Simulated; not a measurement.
Input file:

```
crystal:
  lattice:
    - [0.009578, 1.9156, 1.9156]
    - [1.9156, 0.009578, 1.9156]
    - [1.925178, 1.925178, 0.0]
  atoms:
    - { symbol: Ir, position: [0.0, 0.0, 0.0] }
hamiltonian:
  xc: pbe
  pseudopotentials: { kind: paw }
kpoints:
  mp_grid: { grid: [10, 10, 10] }
scf:
  occupations: { method: fermi_dirac, width: 0.05 }
output:
  forces: true
  stress: true
  eigenvalues: true
  write_density: true
  write_potential: true
  elf: true
  volumetric_format: npy
```

Launched as:

```sh
dft run input.yaml --threads 2 --pin off --max-ram 5632MiB --backend cpu --events-out ev --progress --plain --runs-dir out
```

Below, planes, directions and counts refer to the conventional cell (a = 2.70 Å, b = 2.72 Å, c = 3.83 Å, α = 90.00°, β = 90.00°, γ = 90.00°).

Space group Immm; computed pressure about 12 GPa in this cell.

The calculation used an electronic-structure code, Kohn-Sham DFT of a periodic cell, PBE, built-in PAW.

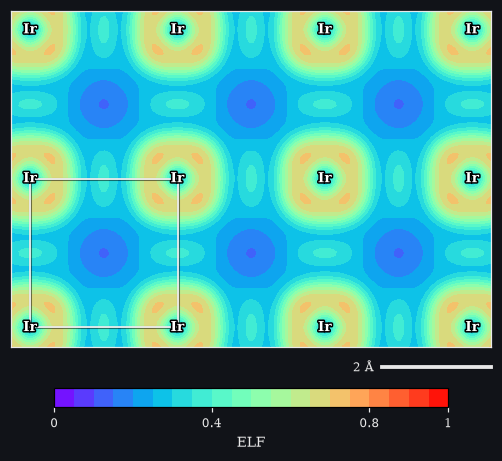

Ir. ELF on the (001) plane of the conventional cell.

Core electrons are frozen (PAW), and the valence fields are smoothed inside the atomic spheres.

> What does the map show?

Atoms in the plane: Ir. Ir–Ir (2.72 Å): the ELF is about 0.35 at the midpoint. The features right at Ir lie inside the PAW spheres, where the map follows smoothed inner orbitals and isn't to be read closely.

Timing: the PBE single point behind this took 1.3 s (wall time) on 2 threads of Arm Neoverse V2, with a peak memory of 0.29 GiB. The host was shared, and the program was a development build.
